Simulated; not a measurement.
# Na3BrO (Pm-3m): cell relaxations under several functionals from a Python script

Wanted for Na3BrO (Pm-3m): cell relaxations under several functionals.

Computed with an electronic-structure code through its Python package. The levels of theory stand in the script.

### 1 The system

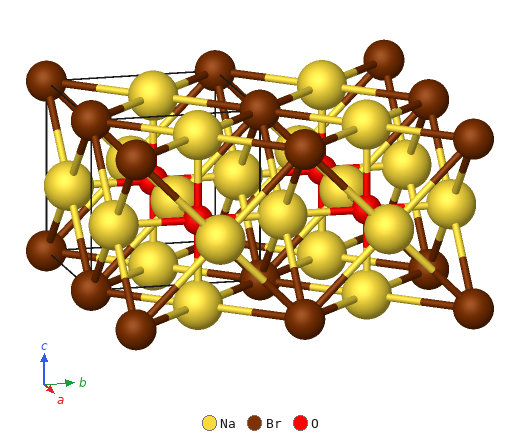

The structure that the script starts from, seen slightly off an axis (sodium yellow, bromine brown, oxygen red). 2×2×1 cells are drawn. Atoms on cell faces are repeated.

No structure file is read: the coordinates are typed or built in the script.

### 2 The code

File run_lattice.py:

```python
"""How the lattice of Na3BrO depends on the functional."""

import warnings

import dft as az
import numpy as np
from pymatgen.core import Lattice, Structure
from pymatgen.io.ase import AseAtomsAdaptor

def edges_and_angles(cell):
    cell = np.asarray(cell)
    a, b, c = np.linalg.norm(cell, axis=1)
    cosines = cell[1] @ cell[2] / (b * c), cell[0] @ cell[2] / (a * c), cell[0] @ cell[1] / (a * b)
    return (a, b, c, *np.degrees(np.arccos(cosines)))

warnings.simplefilter("ignore", az.DeckWarning)

pmg_structure = Structure(
    Lattice([(4.53313, 0.0, 0.0), (0.0, 4.53313, 0.0), (0.0, 0.0, 4.53313)]),
    ["Na", "Na", "Na", "Br", "O"],
    [
        (0.0, 0.5, 0.5),
        (0.5, 0.0, 0.5),
        (0.5, 0.5, 0.0),
        (0.0, 0.0, 0.0),
        (0.5, 0.5, 0.5),
    ],
)
system = az.Crystal.from_ase(AseAtomsAdaptor.get_atoms(pmg_structure))

calculation = (
    system.calculation()
    .basis(420)
    .kpoints(mesh=(4, 4, 4))
    .occupations("fixed")
    .relax(cell=True)
)

levels = [("pbesol", "none"), ("lda", "none"), ("pbesol", "d3bj")]
print("level            a       b       c    alpha   beta  gamma  V/atom  steps")
for name, dispersion in levels:
    seen = []
    run = calculation.functional(name, dispersion=dispersion).session().plan()
    result = run.execute(on_event=lambda e: seen.append(e) if e["event"] == "relax_step" else None)
    cell = result.lattice.cell_ang
    label = name if dispersion == "none" else f"{name}+{dispersion}"
    print("{:13s} {:7.4f} {:7.4f} {:7.4f} {:6.2f} {:6.2f} {:6.2f}".format(label, *edges_and_angles(cell)), f"{abs(np.linalg.det(cell)) / len(result.lattice.sites):7.3f} {len(seen):5d}")
```

### 3 Running it

Command:

```
$ python run_lattice.py
```

The log of the run:

```text
level            a       b       c    alpha   beta  gamma  V/atom  steps
pbesol         4.5421  4.5421  4.5421  90.00  90.00  90.00  18.742     4
lda            4.4447  4.4447  4.4447  90.00  90.00  90.00  17.562     7
pbesol+d3bj    4.4580  4.4580  4.4580  90.00  90.00  90.00  17.720     7
```

Run time: 22 s. Hardware: 1 thread of Arm Neoverse V1, shared host; peak memory 0.46 GiB.

Lines on the test bed's own set-up are left out of the output.

### 4 The engine's runs

From the records of these 3 runs:

```csv
run,functional,dispersion,energy (eV/atom),final volume (Å³/atom),gap on the mesh (eV),SCF cycles in all,CPU time (s)
1,pbesol,none,-1545.8595,18.74,1.94,24,4.6
2,lda,none,-1530.7086,17.56,2.05,41,7.6
3,pbesol,d3bj,-1546.0841,17.72,2.11,42,8.2
```

Totals under unlike functionals or potentials can't be compared directly.

### 5 The relaxation of run 1, step by step

Step by step:

```csv
step,energy from step 1 (eV/cell),largest force component (eV/Å),pressure (GPa),volume (Å³)
1,0.0000,0.0000,0.21,93.15
2,0.0000,0.0000,0.10,93.46
3,0.0001,0.0000,0.00,93.71
4,-0.0002,0.0000,0.01,93.71
```

Step 1 is the start. Step 4 repeats the geometry before it on a plane-wave basis chosen anew for that cell, so its energy need not be comparable with the rows above.

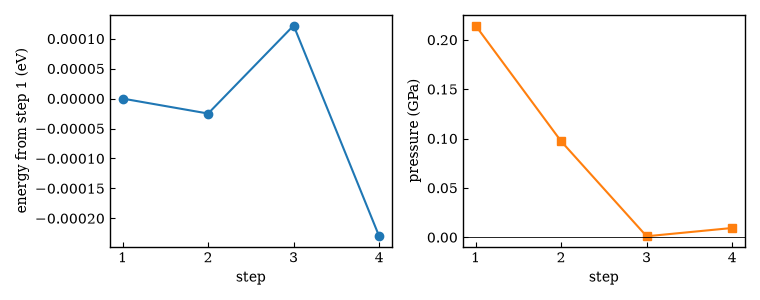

Energy and pressure along the relaxation.

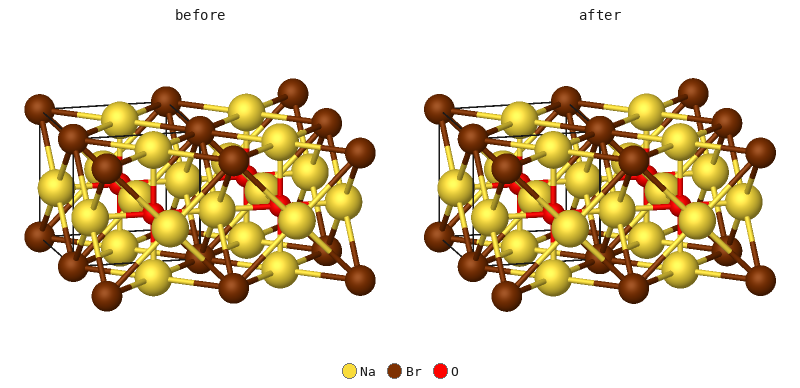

The structure before (left) and after (right) the relaxation, drawn at the same scale. The change is too small to see at this scale.

|  | before | after | change |
| --- | --- | --- | --- |
| a (Å) | 4.533 | 4.542 | +0.2 % |
| b (Å) | 4.533 | 4.542 | +0.2 % |
| c (Å) | 4.533 | 4.542 | +0.2 % |
| volume (Å³/atom) | 18.63 | 18.74 | +0.6 % |
| shortest distance (Å) | 2.267 | 2.271 | +0.2 % |
| space group (0.01 Å) | Pm-3m | Pm-3m | same |

The run keeps the 48 symmetry operations of the start, so it could not have lowered the symmetry.

### 6 Path of the relaxation of run 3

Relaxation path:

```
step  E - E(step 1) (eV/cell)  largest force component (eV/Å)  pressure (GPa)  volume (Å³)
   1                   0.0000                          0.0000           -1.75        93.15
   2                  -0.0221                          0.0000           -0.84        90.71
   3                  -0.0293                          0.0000            0.07        88.58
   4                  -0.0292                          0.0000            0.00        88.74
   5                  -0.0258                          0.0000           -0.06        88.74
   6                  -0.0260                          0.0000            0.00        88.60
   7                  -0.0258                          0.0000            0.00        88.60
```

Step 1 is the start. Steps 5, 7 each repeat the geometry before them on a plane-wave basis chosen anew, so the energy can jump there without any move.

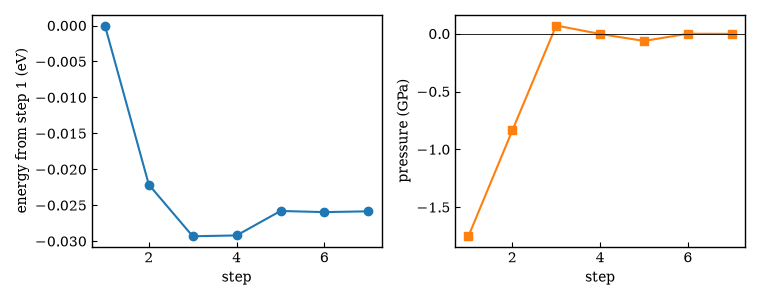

Energy and pressure along the relaxation.

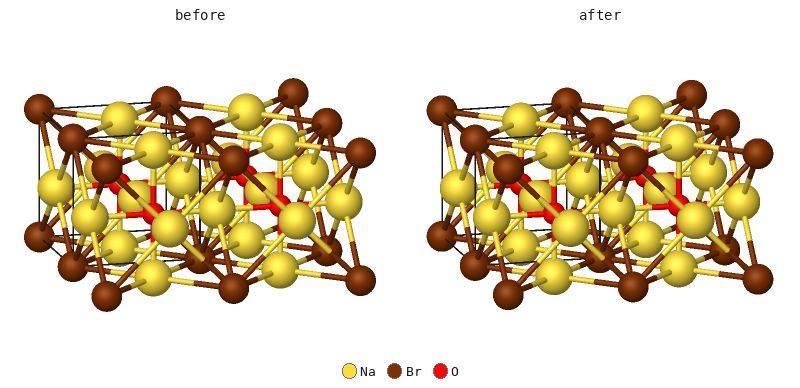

The structure before (left) and after (right) the relaxation, drawn at the same scale. The change is too small to see at this scale.

|  | before | after | change |
| --- | --- | --- | --- |
| a (Å) | 4.533 | 4.458 | -1.7 % |
| b (Å) | 4.533 | 4.458 | -1.7 % |
| c (Å) | 4.533 | 4.458 | -1.7 % |
| volume (Å³/atom) | 18.63 | 17.72 | -4.9 % |
| shortest distance (Å) | 2.267 | 2.229 | -1.7 % |
| space group (0.01 Å) | Pm-3m | Pm-3m | same |

The run keeps the 48 symmetry operations of the start, so it could not have lowered the symmetry.

### 7 What came out

```
       quantity                                  value
  runs compared                                      3
 relaxed volume  17.56 (lda) to 18.74 Å³/atom (pbesol)
gap on the mesh        1.94 (run 1) to 2.11 eV (run 3)
```

**Reading.** From smallest to largest: LDA (17.56 Å³ an atom, -5.7 % against the start), PBEsol+D3BJ (17.72 Å³ an atom, -4.9 % against the start) and PBEsol (18.74 Å³ an atom, +0.6 % against the start). The spread is 6.7 % in volume. In run 1, over 2 moves the cell grew by 0.6 % in volume, and the space group stayed Pm-3m. In run 3, over 4 moves the cell shrank by 4.9 % in volume, and the space group stayed Pm-3m. Forces vanish by symmetry, so the ions can't move, and the end may be a saddle. The structure comes from a database of computed cells and needn't be a stable or known phase.
